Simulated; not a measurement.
## Geometry relaxation of Ti9S (part 1 of 2)

- system: Ti9S (slab, 10 atoms in the cell)
- method: DFT PBE, scalar-relativistic, plane waves, PAW, PAW set soft_1, no spin polarisation

The structure derives from a Materials Project entry. The input holds or restrains some coordinates. Forces given for the steps count only the free coordinates. Figures and captions count atoms from 1; the log counts them from 0 in places.

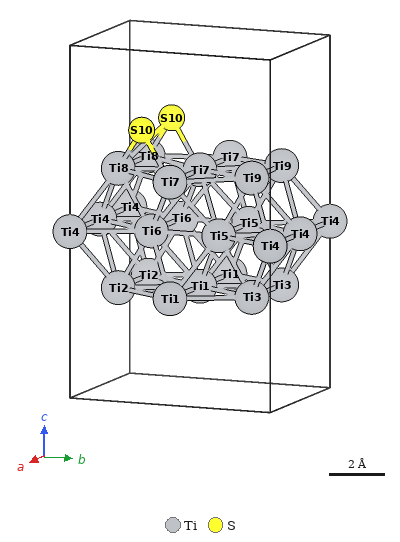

Fig. 1: The starting structure (ball-and-stick view of the 2 × 1 repeat of the cell, with the vacuum cut short, seen slightly off an axis; atoms are numbered from 1 in the order of the input). An atom can appear more than once, as a periodic image.

## The input
```yaml
crystal:
  lattice:
    - [2.8319727881, 0.0, 0.0]
    - [0.0, 7.9316622551, 0.0]
    - [0.0, 0.0, 19.9268841162]
  atoms:
    - { symbol: Ti, position: [0.0, 0.5, 0.2007338416] }
    - { symbol: Ti, position: [0.5, 0.1666666667, 0.2007338416] }
    - { symbol: Ti, position: [0.5, 0.8333333333, 0.2007338416] }
    - { symbol: Ti, position: [0.0, 0.0, 0.3122110455] }
    - { symbol: Ti, position: [0.5, 0.6684928875, 0.3108725352] }
    - { symbol: Ti, position: [0.5, 0.3315071125, 0.3108725352] }
    - { symbol: Ti, position: [0.0, 0.5, 0.417758934] }
    - { symbol: Ti, position: [0.5, 0.1666364294, 0.4228902054] }
    - { symbol: Ti, position: [0.5, 0.8333635706, 0.4228902054] }
    - { symbol: S, position: [0.8333333333, 0.333303096, 0.5061947496] }
basis:
  ecutwfc: 420
kpoints:
  mp_grid: { grid: [9, 4, 1] }
hamiltonian:
  xc: pbe
  pseudopotentials: { kind: paw, paw: { folder: soft_1 } }
scf:
  occupations: { method: gaussian, width: 0.1 }
output:
  forces: true
  eigenvalues: true
  write_density: true
  write_potential: true
  elf: true
  volumetric_format: npy
relax:
  adjacent_minimum: "off"
  f_tol: 0.025
  max_steps: 16
  constraints: [{ sites: [0, 1, 2, 3, 4, 5, 6, 7, 8] }, { sites: [9], fix: xy }]
efield:
  axis: 3
  dipole_correction: true
  ramp_width: 0.04
```

Command:
```bash
dft run input.yaml --threads 4 --pin off --max-ram 12288MiB --backend cpu --events-out ev --progress --plain --runs-dir out
```

## What the program printed
```
Engine: dft, aarch64-unknown-linux-gnu
Pseudopotentials: kind: paw
Pseudopotential: Ti, paw, valence charge 12, recommended cutoff 420 eV (normal), [file]
Pseudopotential: S, paw, valence charge 6, recommended cutoff 420 eV (normal), [file]
Functional definition: PBE
  parameter kappa = 0.804
  parameter beta = 0.06672455060314922
  exchange = pbe_x(kappa = kappa, mu = beta*pi^2/3)
  correlation = pbe_c(beta = beta)
Crystal: 10 atoms, lattice volume = 447.603 Å³
Basis set: ecut = 420 eV, 8753 PW (Γ), exchange–correlation on 40×108×270 points (8 copies of the dense FFT grid, shifted against one another)
Bands: 69, of which v1, the nominal top of the filled ones, is band 57 counted from 1 (56 counted from 0)
Symmetry: 1 space group operations
Space group: P1 (ITA 1), of the structure as read, at distance tolerance 7.6e-5 Å
k-points: 19 of 36 (time reversal used)
Non-local potential: Ti, projectors of the file, l = 0: 3, l = 1: 2, l = 2: 3, l = 3: 1
Non-local potential: S, projectors of the file, l = 0: 2, l = 1: 2, l = 2: 1
PAW form: soft (Blöchl's): semilocal exchange-correlation on the pseudo side does not see the compensation charge
PAW one-centre angular grid: Ti, 590 points (default); XC on 64 Gauss nodes
PAW one-centre angular grid: S, 110 points (default); XC on 64 Gauss nodes
Initial density: superposition of atomic densities (neutral atoms: chi_scale 0, normalization atom)
Initial wavefunctions: pseudopotential atomic-orbital guess
Functional: x = pbe(κ = 0.804, μ = 0.2195149727645171), c = pbe(β = 0.06672455060314922)
SCF iter   1: F=—  HF=-23405.198433 eV  |F-HF|=—  |Δ(HF+E_count)|=         —  Δρ=5.70e-2  dr2=1.14e2  ethr=3.10e-3  p=-0.000 e·Å  D=-6.04e-7 V/Å  ΔV_dip=0.00 eV  dr2_dipole=1.80e0  V_vac-E_F(+/−)=8.08/8.08 eV  ⟨swp⟩=10.0  Hψ=6583  notcnv=0
efield: sawtooth ramp at fractional position 0.8335 (placed from the atoms, in the widest stretch of the axis that holds none; the zero of the levels goes with the place), width 0.0400; the density the first Hamiltonian is built on has a dipole p = -0.000 e·Å; the dipole correction subtracts the counter field D = -6.04e-7 V/Å, which shifts the + side's vacuum level by +0.00 eV against the − side's; the planar-averaged density in the ramp window peaks in size at 6.3e-7 e/Å³
preconditioner: auto → LDOS  [metal: Δε(μ)=0.021 eV  Ē_g=3.415 eV  σ=0.100 eV  W_gap=0.12  n_scr=56 (ndim 8)  ℏωp=11.4 eV  f_vac=0.527  D(μ)=14.26/eV (n_scr^D=94)  β→1.0]
SCF iter   2: F=—  HF=-23402.201958 eV  |F-HF|=—  |Δ(HF+E_count)|=    3.00e0  Δρ=4.96e-2  dr2=1.10e2  ethr=3.10e-3  p=-0.181 e·Å  D=-7.31e-2 V/Å  ΔV_dip=1.46 eV  dr2_dipole=1.24e1  V_vac-E_F(+/−)=2.85/1.40 eV  ⟨swp⟩=7.9  Hψ=4472  notcnv=0  defer=50
SCF iter   3: F=—  HF=-23395.814582 eV  |F-HF|=—  |Δ(HF+E_count)|=    6.39e0  Δρ=1.18e-2  dr2=1.52e0  ethr=3.10e-3  p=-0.035 e·Å  D=-1.42e-2 V/Å  ΔV_dip=0.28 eV  dr2_dipole=3.13e-1  V_vac-E_F(+/−)=5.05/4.76 eV  ⟨swp⟩=5.2  Hψ=3604  notcnv=0  defer=56
SCF iter   4: F=—  HF=-23395.865510 eV  |F-HF|=—  |Δ(HF+E_count)|=   5.09e-2  Δρ=5.08e-3  dr2=3.23e-1  ethr=1.33e-3  p=-0.036 e·Å  D=-1.44e-2 V/Å  ΔV_dip=0.29 eV  dr2_dipole=2.84e-2  V_vac-E_F(+/−)=4.83/4.54 eV  ⟨swp⟩=4.6  Hψ=2166  notcnv=0  defer=49
SCF iter   5: F=—  HF=-23395.869734 eV  |F-HF|=—  |Δ(HF+E_count)|=   4.22e-3  Δρ=2.00e-3  dr2=4.34e-2  ethr=2.83e-4  p=-0.035 e·Å  D=-1.40e-2 V/Å  ΔV_dip=0.28 eV  dr2_dipole=2.03e-3  V_vac-E_F(+/−)=4.71/4.43 eV  ⟨swp⟩=3.2  Hψ=2057  notcnv=0  defer=47
SCF iter   6: F=—  HF=-23395.874511 eV  |F-HF|=—  |Δ(HF+E_count)|=   4.78e-3  Δρ=9.42e-4  dr2=9.60e-3  ethr=3.81e-5  p=-0.035 e·Å  D=-1.42e-2 V/Å  ΔV_dip=0.28 eV  dr2_dipole=1.13e-3  V_vac-E_F(+/−)=4.72/4.43 eV  ⟨swp⟩=2.2  Hψ=1779  notcnv=0  defer=45
SCF iter   7: F=—  HF=-23395.877169 eV  |F-HF|=—  |Δ(HF+E_count)|=   2.66e-3  Δρ=4.83e-4  dr2=2.43e-3  ethr=8.42e-6  p=-0.038 e·Å  D=-1.52e-2 V/Å  ΔV_dip=0.30 eV  dr2_dipole=3.82e-6  V_vac-E_F(+/−)=4.71/4.40 eV  ⟨swp⟩=2.1  Hψ=1678  notcnv=0  defer=45
SCF iter   8: F=—  HF=-23395.878023 eV  |F-HF|=—  |Δ(HF+E_count)|=   8.54e-4  Δρ=2.17e-4  dr2=8.23e-4  ethr=2.13e-6  p=-0.039 e·Å  D=-1.58e-2 V/Å  ΔV_dip=0.32 eV  dr2_dipole=2.23e-4  V_vac-E_F(+/−)=4.69/4.37 eV  ⟨swp⟩=2.2  Hψ=1711  notcnv=0  defer=44
SCF iter   9: F=—  HF=-23395.878141 eV  |F-HF|=—  |Δ(HF+E_count)|=   1.18e-4  Δρ=1.12e-4  dr2=1.56e-4  ethr=7.22e-7  p=-0.039 e·Å  D=-1.59e-2 V/Å  ΔV_dip=0.32 eV  dr2_dipole=5.11e-5  V_vac-E_F(+/−)=4.68/4.36 eV  ⟨swp⟩=2.1  Hψ=1500  notcnv=0  defer=44
SCF iter  10: F=—  HF=-23395.878218 eV  |F-HF|=—  |Δ(HF+E_count)|=   7.72e-5  Δρ=6.87e-5  dr2=6.83e-5  ethr=1.37e-7  p=-0.039 e·Å  D=-1.58e-2 V/Å  ΔV_dip=0.31 eV  dr2_dipole=1.58e-5  V_vac-E_F(+/−)=4.67/4.36 eV  ⟨swp⟩=2.1  Hψ=1685  notcnv=0  defer=44
SCF iter  11: F=-23395.878221 eV  HF=-23395.878221 eV  |F-HF|=4.30e-7  |Δ(HF+E_count)|=   3.01e-6  Δρ=2.43e-5  dr2=5.35e-6  ethr=1.37e-8  p=-0.039 e·Å  D=-1.58e-2 V/Å  ΔV_dip=0.31 eV  dr2_dipole=6.74e-7  V_vac-E_F(+/−)=4.67/4.36 eV  ⟨swp⟩=30.2  Hψ=14349  notcnv=0
SCF 1 converged in 11 iterations: F = -23395.878221 eV  dr2 = 5.35e-6
  greatest PAW one-centre occupation: 0.999 electrons in one spin orbital (limit 2), on the Ti atom at site 3 (counted from 0), in its partial waves of l = 0
relax step   1: F+E_penalty+E_count = -23395.87822089 eV  Δ(F+E_penalty+E_count) = +0.000e0 eV  max|allowed force component| = 6.133e-1 eV/Å  Δτ_max = 0.0000 Å  (11 SCF iters, dr2 threshold 1.56e-5 eV, accepted)
Initial density: handed on by an earlier stage of this run
Initial wavefunctions: those handed on with the density
iter 1 solved again at ethr=1.81e-5 eV; its pass at ethr=3.10e-3 eV (dr2=2.06e-2 eV) is discarded
SCF iter   1: F=—  HF=-23395.893739 eV  |F-HF|=—  |Δ(HF+E_count)|=         —  Δρ=1.14e-3  dr2=2.02e-2  ethr=1.81e-5  p=-0.039 e·Å  D=-1.58e-2 V/Å  ΔV_dip=0.31 eV  dr2_dipole=9.22e-4  V_vac-E_F(+/−)=4.67/4.35 eV  ⟨swp⟩=2.0  Hψ=3512  notcnv=0  defer=33
efield: sawtooth ramp at fractional position 0.8335 (handed on by an earlier solve), width 0.0400; the density the first Hamiltonian is built on has a dipole p = -0.039 e·Å; the dipole correction subtracts the counter field D = -1.58e-2 V/Å, which shifts the + side's vacuum level by +0.31 eV against the − side's; the planar-averaged density in the ramp window peaks in size at 4.5e-6 e/Å³
preconditioner: auto → LDOS  [metal: Δε(μ)=0.015 eV  Ē_g=3.014 eV  σ=0.100 eV  W_gap=0.09  n_scr=56 (ndim 8)  ℏωp=11.4 eV  f_vac=0.541  D(μ)=16.16/eV (n_scr^D=128)  β→1.0]
SCF iter   2: F=—  HF=-23395.893439 eV  |F-HF|=—  |Δ(HF+E_count)|=   2.99e-4  Δρ=7.55e-4  dr2=6.96e-3  ethr=1.78e-5  p=-0.046 e·Å  D=-1.85e-2 V/Å  ΔV_dip=0.37 eV  dr2_dipole=1.87e-7  V_vac-E_F(+/−)=4.72/4.35 eV  ⟨swp⟩=2.4  Hψ=1673  notcnv=0  defer=33
SCF iter   3: F=—  HF=-23395.892723 eV  |F-HF|=—  |Δ(HF+E_count)|=   7.17e-4  Δρ=2.57e-4  dr2=1.02e-3  ethr=6.11e-6  p=-0.043 e·Å  D=-1.72e-2 V/Å  ΔV_dip=0.34 eV  dr2_dipole=6.90e-6  V_vac-E_F(+/−)=4.70/4.35 eV  ⟨swp⟩=2.5  Hψ=1682  notcnv=0  defer=33
SCF iter   4: F=—  HF=-23395.892665 eV  |F-HF|=—  |Δ(HF+E_count)|=   5.77e-5  Δρ=8.24e-5  dr2=9.20e-5  ethr=8.95e-7  p=-0.043 e·Å  D=-1.75e-2 V/Å  ΔV_dip=0.35 eV  dr2_dipole=8.05e-7  V_vac-E_F(+/−)=4.70/4.35 eV  ⟨swp⟩=2.0  Hψ=1666  notcnv=0  defer=33
SCF iter   5: F=—  HF=-23395.892664 eV  |F-HF|=—  |Δ(HF+E_count)|=   1.06e-6  Δρ=4.78e-5  dr2=2.62e-5  ethr=2.06e-8  p=-0.043 e·Å  D=-1.76e-2 V/Å  ΔV_dip=0.35 eV  dr2_dipole=5.30e-8  V_vac-E_F(+/−)=4.70/4.35 eV  ⟨swp⟩=23.9  Hψ=14059  notcnv=0
SCF iter   6: F=-23395.892663 eV  HF=-23395.892665 eV  |F-HF|=2.33e-6  |Δ(HF+E_count)|=   1.47e-6  Δρ=1.67e-5  dr2=3.98e-6  ethr=2.06e-8  p=-0.044 e·Å  D=-1.76e-2 V/Å  ΔV_dip=0.35 eV  dr2_dipole=1.37e-7  V_vac-E_F(+/−)=4.71/4.35 eV  ⟨swp⟩=15.4  Hψ=12052  notcnv=0
SCF 2 converged in 6 iterations: F = -23395.892663 eV  dr2 = 3.98e-6
relax step   2: F+E_penalty+E_count = -23395.89266314 eV  Δ(F+E_penalty+E_count) = -1.444e-2 eV  max|allowed force component| = 2.039e-1 eV/Å  Δτ_max = 0.0356 Å  (6 SCF iters, dr2 threshold 2.35e-5 eV, accepted)
SCF iter   1: F=—  HF=-23395.894450 eV  |F-HF|=—  |Δ(HF+E_count)|=         —  Δρ=5.80e-4  dr2=5.38e-3  ethr=4.75e-5  p=-0.044 e·Å  D=-1.76e-2 V/Å  ΔV_dip=0.35 eV  dr2_dipole=2.52e-4  V_vac-E_F(+/−)=4.70/4.35 eV  ⟨swp⟩=2.0  Hψ=2034  notcnv=0  defer=6
efield: sawtooth ramp at fractional position 0.8335 (handed on by an earlier solve), width 0.0400; the density the first Hamiltonian is built on has a dipole p = -0.044 e·Å; the dipole correction subtracts the counter field D = -1.76e-2 V/Å, which shifts the + side's vacuum level by +0.35 eV against the − side's; the planar-averaged density in the ramp window peaks in size at 4.5e-6 e/Å³
preconditioner: auto → LDOS  [metal: Δε(μ)=0.013 eV  Ē_g=3.006 eV  σ=0.100 eV  W_gap=0.07  n_scr=56 (ndim 8)  ℏωp=11.4 eV  f_vac=0.541  D(μ)=16.16/eV (n_scr^D=128)  β→1.0]
SCF iter   2: F=—  HF=-23395.894267 eV  |F-HF|=—  |Δ(HF+E_count)|=   1.83e-4  Δρ=3.86e-4  dr2=1.86e-3  ethr=4.72e-6  p=-0.047 e·Å  D=-1.91e-2 V/Å  ΔV_dip=0.38 eV  dr2_dipole=6.19e-7  V_vac-E_F(+/−)=4.73/4.35 eV  ⟨swp⟩=2.7  Hψ=1963  notcnv=0  defer=6
SCF iter   3: F=—  HF=-23395.894593 eV  |F-HF|=—  |Δ(HF+E_count)|=   3.26e-4  Δρ=1.32e-4  dr2=2.73e-4  ethr=1.63e-6  p=-0.045 e·Å  D=-1.84e-2 V/Å  ΔV_dip=0.37 eV  dr2_dipole=1.17e-6  V_vac-E_F(+/−)=4.72/4.35 eV  ⟨swp⟩=2.6  Hψ=1681  notcnv=0  defer=6
SCF iter   4: F=—  HF=-23395.894576 eV  |F-HF|=—  |Δ(HF+E_count)|=   1.66e-5  Δρ=4.33e-5  dr2=2.51e-5  ethr=2.40e-7  p=-0.046 e·Å  D=-1.85e-2 V/Å  ΔV_dip=0.37 eV  dr2_dipole=1.50e-7  V_vac-E_F(+/−)=4.72/4.35 eV  ⟨swp⟩=2.0  Hψ=1659  notcnv=0  defer=6
SCF iter   5: F=—  HF=-23395.894576 eV  |F-HF|=—  |Δ(HF+E_count)|=   2.73e-7  Δρ=2.72e-5  dr2=8.37e-6  ethr=2.21e-8  p=-0.046 e·Å  D=-1.86e-2 V/Å  ΔV_dip=0.37 eV  dr2_dipole=2.95e-8  V_vac-E_F(+/−)=4.72/4.35 eV  ⟨swp⟩=2.0  Hψ=1695  notcnv=0  defer=6
SCF iter   6: F=-23395.894576 eV  HF=-23395.894577 eV  |F-HF|=7.95e-7  |Δ(HF+E_count)|=   5.62e-7  Δρ=9.96e-6  dr2=1.43e-6  ethr=2.28e-9  p=-0.046 e·Å  D=-1.86e-2 V/Å  ΔV_dip=0.37 eV  dr2_dipole=5.40e-8  V_vac-E_F(+/−)=4.72/4.35 eV  ⟨swp⟩=20.4  Hψ=11713  notcnv=0
SCF 3 converged in 6 iterations: F = -23395.894576 eV  dr2 = 1.43e-6
relax step   3: F+E_penalty+E_count = -23395.89457601 eV  Δ(F+E_penalty+E_count) = -1.913e-3 eV  max|allowed force component| = 6.023e-3 eV/Å  Δτ_max = 0.0184 Å  (6 SCF iters, dr2 threshold 2.60e-6 eV, accepted)
iter 1 solved again at ethr=1.25e-9 eV; its pass at ethr=3.10e-3 eV (dr2=1.43e-6 eV) is discarded
SCF iter   1: F=—  HF=-23395.894152 eV  |F-HF|=—  |Δ(HF+E_count)|=         —  Δρ=1.00e-5  dr2=1.43e-6  ethr=1.25e-9  p=-0.046 e·Å  D=-1.86e-2 V/Å  ΔV_dip=0.37 eV  dr2_dipole=4.61e-8  V_vac-E_F(+/−)=4.72/4.35 eV  ⟨swp⟩=1.0  Hψ=3192  notcnv=0
efield: sawtooth ramp at fractional position 0.8335 (handed on by an earlier solve), width 0.0400; the density the first Hamiltonian is built on has a dipole p = -0.046 e·Å; the dipole correction subtracts the counter field D = -1.86e-2 V/Å, which shifts the + side's vacuum level by +0.37 eV against the − side's; the planar-averaged density in the ramp window peaks in size at 4.5e-6 e/Å³
preconditioner: auto → LDOS  [metal: Δε(μ)=0.015 eV  Ē_g=3.005 eV  σ=0.100 eV  W_gap=0.08  n_scr=56 (ndim 8)  ℏωp=11.4 eV  f_vac=0.541  D(μ)=16.17/eV (n_scr^D=128)  β→1.0]
SCF iter   2: F=—  HF=-23395.894577 eV  |F-HF|=—  |Δ(HF+E_count)|=   4.25e-4  Δρ=6.05e-6  dr2=3.28e-7  ethr=1.25e-9  p=-0.046 e·Å  D=-1.86e-2 V/Å  ΔV_dip=0.37 eV  dr2_dipole=2.01e-8  V_vac-E_F(+/−)=4.72/4.35 eV  ⟨swp⟩=2.0  Hψ=1651  notcnv=0
SCF iter   3: F=—  HF=-23395.894577 eV  |F-HF|=—  |Δ(HF+E_count)|=   9.60e-8  Δρ=4.50e-6  dr2=3.09e-7  ethr=8.77e-11  p=-0.046 e·Å  D=-1.86e-2 V/Å  ΔV_dip=0.37 eV  dr2_dipole=4.22e-9  V_vac-E_F(+/−)=4.72/4.35 eV  ⟨swp⟩=12.0  Hψ=9779  notcnv=0
SCF iter   4: F=-23395.894577 eV  HF=-23395.894577 eV  |F-HF|=4.87e-9  |Δ(HF+E_count)|=   6.61e-8  Δρ=1.06e-6  dr2=5.69e-9  ethr=8.77e-11  p=-0.046 e·Å  D=-1.86e-2 V/Å  ΔV_dip=0.37 eV  dr2_dipole=9.51e-11  V_vac-E_F(+/−)=4.72/4.35 eV  ⟨swp⟩=9.6  Hψ=9432  notcnv=0
SCF 4 converged in 4 iterations: F = -23395.894577 eV  dr2 = 5.69e-9
relax step   4: F+E_penalty+E_count = -23395.89457723 eV  Δ(F+E_penalty+E_count) = -1.220e-6 eV  max|allowed force component| = 5.643e-3 eV/Å  Δτ_max = 0.0000 Å  (4 SCF iters, accepted)
```

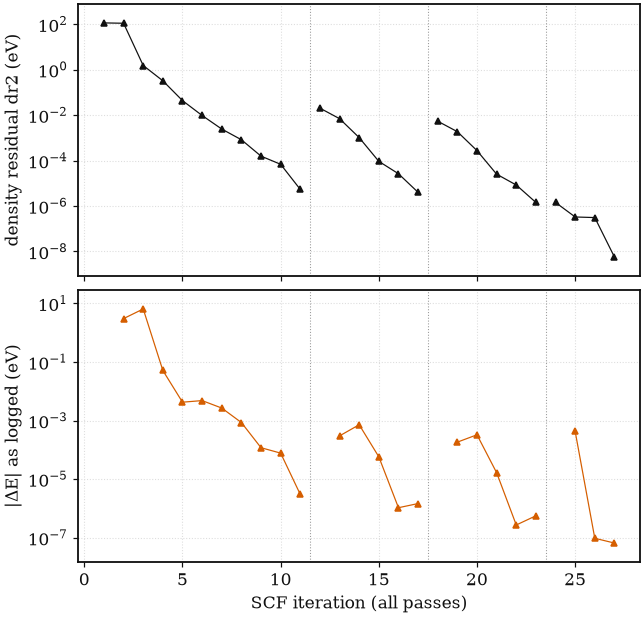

Fig. 2: Convergence of the self-consistent field: density residual dr2 and size of the energy change against the SCF iteration. The dotted lines part the SCF passes of the relaxation: geometry steps, rejected trials and re-solves on a re-selected basis. The passes take 11, 6, 6 and 4 iterations.

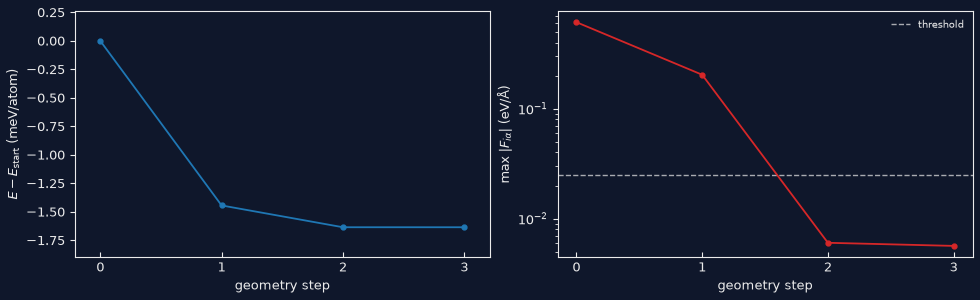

Fig. 3: Progress of the restrained relaxation, step by step (the first geometry is step 0 here and step 1 in the log).

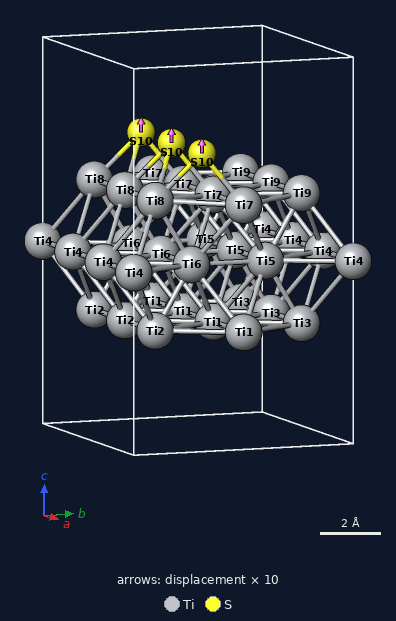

Fig. 4: The starting structure with the displacements as pink arrows, magnified 10 times (ball-and-stick view of the 3 × 1 repeat of the cell, with the vacuum cut short, seen slightly off an axis). S10 moves most: 0.054 Å. Ti stays in place. The lattice vectors keep their values. Distances before and after: Ti7–S10 2.253 → 2.296 Å, Ti8–S10 2.323 → 2.362 Å. The energy falls by 1.6 meV per atom in 3 geometry steps. The largest force component goes from 0.61 to 0.0056 eV/Å. (Atoms are counted from 1 in the order of the input.)

A run of the PBE relaxation behind this (10 atoms in its input) took 74 s of wall time on 4 threads of Arm Neoverse V2, with a peak memory of 1.2 GiB. The host was shared, so the time is rough. The program was a development build.
